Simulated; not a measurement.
# Kohn anomalies in TaC (Fm-3m), part 2 of 2

Does TaC (Fm-3m) have a Kohn anomaly or a soft branch that a wide smearing hides?

DFT PBE, scalar-relativistic, plane waves, PAW.

So far. Step 2 (Relaxing cell and atoms): The largest force is now zero by symmetry and the largest stress component 0.048 GPa, small enough for phonons. Step 4 (Wavevectors along a line: Fermi–Dirac smearing of 0.25 …): Against step 3 (now smearing width 0.25 eV), the free energy moves by -27.6 meV an atom. The relaxed cell has a = 4.476 Å (conventional setting).

## (5) Wavevectors along a line: Fermi–Dirac smearing of 0.04 eV (continued)

Each wavevector solved by linear response. The frequency by |q| along the line:

| \|q\| along the line (Å⁻¹) | mode 1 = mode 2 (cm⁻¹) | mode 3 (cm⁻¹) | mode 4 = mode 5 (cm⁻¹) | mode 6 (cm⁻¹) |
| --- | --- | --- | --- | --- |
| 0.000 | 0 | 0 | 539 | 539 |
| 0.702 | 114 | 142 | 546 | 639 |
| 1.404 | 148 | 172 | 574 | 611 |

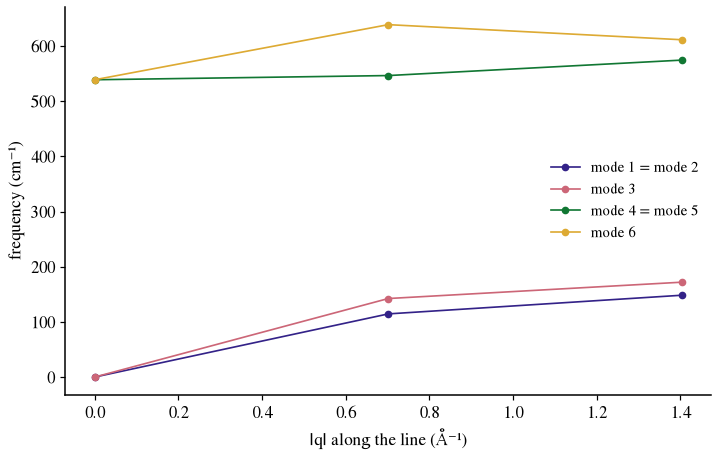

Frequency against |q| along the line.

Against step 3 (now smearing width 0.04 eV), the free energy moves by +4.5 meV an atom.

## (6) Wavevectors along a line: Methfessel–Paxton smearing of 0.2 eV

Each wavevector is solved by itself, so no interpolation smooths a dip of the branch.

The input, input.yaml:

```yaml
crystal:
  lattice:
    - [0.0, 2.2378159483, 2.2378159483]
    - [2.2378159483, 0.0, 2.2378159483]
    - [2.2378159483, 2.2378159483, 0.0]
  atoms:
    - { symbol: Ta, position: [0.0, 0.0, 0.0] }
    - { symbol: C, position: [0.5, 0.5, 0.5] }
kpoints:
  mp_grid: { grid: [20, 20, 20] }
hamiltonian:
  xc: pbe
scf:
  occupations: { method: methfessel_paxton, width: 0.2 }
output:
  eigenvalues: true
phonons:
  method: dfpt
  qpoints: [[0, 0, 0], [0.25, 0.0, 0.25], [0.5, 0.0, 0.5]]
```

The run is started by

```sh
dft run input.yaml --threads 4 --pin off --max-ram 8192MiB --backend cpu --events-out ev --progress --plain --runs-dir out
```

Numbers of over 12 decimals in the logs are rounded to 6 here.

What it wrote:

```text
[...]
Crystal: 2 atoms, lattice volume = 22.413 Å³
Basis set: ecut = 420 eV, 411 PW (Γ), exchange–correlation on 48×48×48 points (8 copies of the dense FFT grid, shifted against one another)
Bands: 13, of which v1, the nominal top of the filled ones, is band 9 counted from 1 (8 counted from 0)
Symmetry: 48 space group operations
k-points: 256 of 8000
[...]
SCF iter   1: F=—  HF=-10184.385965 eV  |F-HF|=—  |Δ(HF+E_count)|=         —  Δρ=1.85e-3  dr2=5.38e-4  ethr=1.77e-3  ⟨swp⟩=5.1  Hψ=38525  notcnv=0  defer=28
[...]
SCF iter   8: F=-10184.385652 eV  HF=-10184.385652 eV  |F-HF|=1.82e-12  |Δ(HF+E_count)|=  5.46e-12  S|Δr|=    0.00e0  Δρ=7.94e-8  dr2=6.33e-13  ethr=1.00e-12  ⟨swp⟩=8.2  Hψ=18196  notcnv=0
SCF 1 converged in 8 iterations: F = -10184.385652 eV  dr2 = 6.33e-13
[...]
SCF converged after 8 iterations
Stability not checked: this state was not tested for a lower state beside it, because cold or Methfessel-Paxton smearing, or corrected tetrahedra, fill the levels in a way that the test cannot read (fill_not_monotonic; see scf.lower_state_search)
Free energy (F): -10184.385652 eV
[...]
Internal energy: -10184.385256 eV  (E = F + TS)
E sigma→0 (E₀):  -10184.385553 eV
Entropy (-TS):   -0.000396 eV (-0.198 meV/atom)
Fermi energy:    19.754281 eV
[...]
--- Band table (eV; the first three rows and the last of 256) ---
  k-point 0: bands = [... 5 lower, 18.4240, 18.4240, 18.4240, 19.2422, 19.2422, 19.2422, 20.3787, 20.3787, ... 4 higher]
  k-point 1: bands = [... 5 lower, 17.9989, 18.2789, 18.2789, 18.9412, 18.9412, 19.5123, 20.9615, 20.9615, ... 4 higher]
  k-point 2: bands = [... 5 lower, 17.2242, 17.6631, 17.6631, 18.9574, 18.9574, 19.8673, 21.9697, 21.9697, ... 4 higher]
  k-point 255: bands = [... 5 lower, 14.4928, 14.7664, 14.7664, 21.3148, 21.3148, 23.7637, 24.6033, 25.9662, ... 4 higher]
[...]
ASR residual: 3.908e-5 → 0.000e0 eV/Å²; symmetrization residual: 1.050e-6 eV/Å²
  ASR residual per site (eV/Å²): 3.91e-5 4.56e-10
  Γ frequencies (cm⁻¹): 0.00 0.00 0.00 538.90 538.90 538.90
[...]
--- Phonons (arbitrary-q DFPT): 3 explicit q-points ---
[...]
```

It took 85 s on 4 threads of Arm Neoverse V1, shared host; peak memory 1.9 GiB; 5.4 min of CPU time.

Each wavevector solved by linear response. Frequency against |q| along the line:

| \|q\| along the line (Å⁻¹) | mode 1 = mode 2 (cm⁻¹) | mode 3 (cm⁻¹) | mode 4 = mode 5 (cm⁻¹) | mode 6 (cm⁻¹) |
| --- | --- | --- | --- | --- |
| 0.000 | 0 | 0 | 539 | 539 |
| 0.702 | 115 | 144 | 548 | 641 |
| 1.404 | 149 | 172 | 576 | 613 |

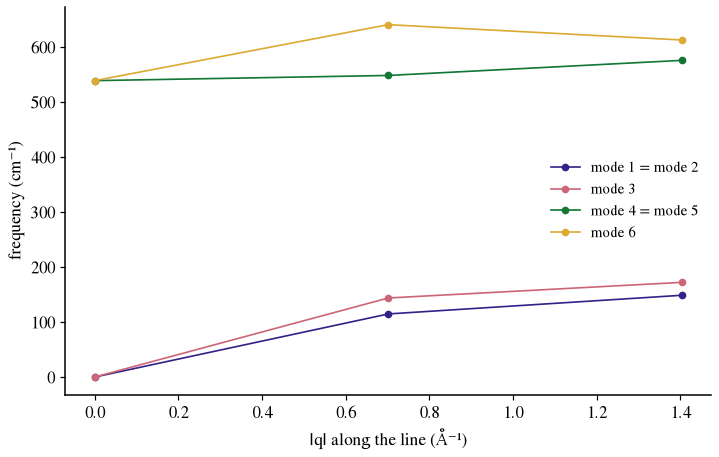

Frequency against |q| along the line.

Against step 3 (now occupations Methfessel-Paxton and smearing width 0.2 eV), the free energy moves by +5.2 meV an atom.

## (7) The lowest branch at each setting

Lowest frequency against |q| along the line:

| \|q\| along the line (Å⁻¹) | fermi dirac 0.1 eV, k 20x20x20 (cm⁻¹) | fermi dirac 0.25 eV, k 20x20x20 (cm⁻¹) | fermi dirac 0.04 eV, k 20x20x20 (cm⁻¹) | methfessel paxton 0.2 eV, k 20x20x20 (cm⁻¹) |
| --- | --- | --- | --- | --- |
| 0.000 | 0 | 0 | 0 | 0 |
| 0.702 | 115 | 113 | 114 | 115 |
| 1.404 | 148 | 146 | 148 | 149 |

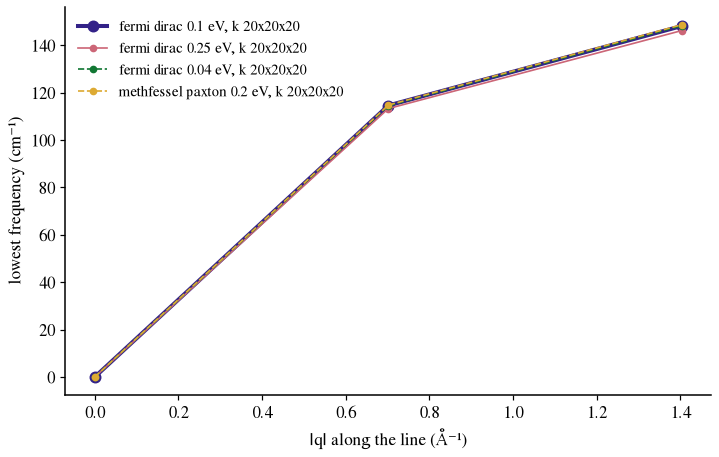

Lowest frequency against |q| along the line.

## (8) Summary of results

```yaml
phonon_run_of_the_rows_without_a_label_of_their_own: PBE, k 20×20×20
lowest_branch_at_the_last_solved_point_fermi_dirac_0p1_ev: 148 cm⁻¹ at |q| = 1.40 Å⁻¹
lowest_branch_at_the_last_solved_point_fermi_dirac_0p25_ev: 146 cm⁻¹ at |q| = 1.40 Å⁻¹
lowest_branch_at_the_last_solved_point_fermi_dirac_0p04_ev: 148 cm⁻¹ at |q| = 1.40 Å⁻¹
lowest_branch_at_the_last_solved_point_methfessel_paxton_0p2_ev: 149 cm⁻¹ at |q| = 1.40 Å⁻¹
```

**Reading.** No branch softens by more than 4 % of the top frequency as the smearing narrows, so no anomaly that hangs on the smearing shows at these points. The line holds 3 wavevectors, so a narrow dip between them would be missed. Between Fermi–Dirac 0.25 eV and Fermi–Dirac 0.04 eV the largest change, with modes counted by rank of frequency, is in mode 4 at |q| = 0 Å⁻¹, from 534 to 539 cm⁻¹; the branches hardly feel the smearing. Where branches cross, a count by rank can hide a softening. At the narrowest width the k mesh may not resolve the Fermi surface, so part of the change can be mesh noise. Spin–orbit coupling, left out here, matters for Ta.

[Logs are printed without paths, hosts, clocks, repeated set-up lines and the standing remarks that a program may print on its own settings, such as how far it seeks lower states.]

[Hosts, paths, dates, database ids (printed as entryN), source tags and the programs' standing remarks are cut or masked in the printed files.]
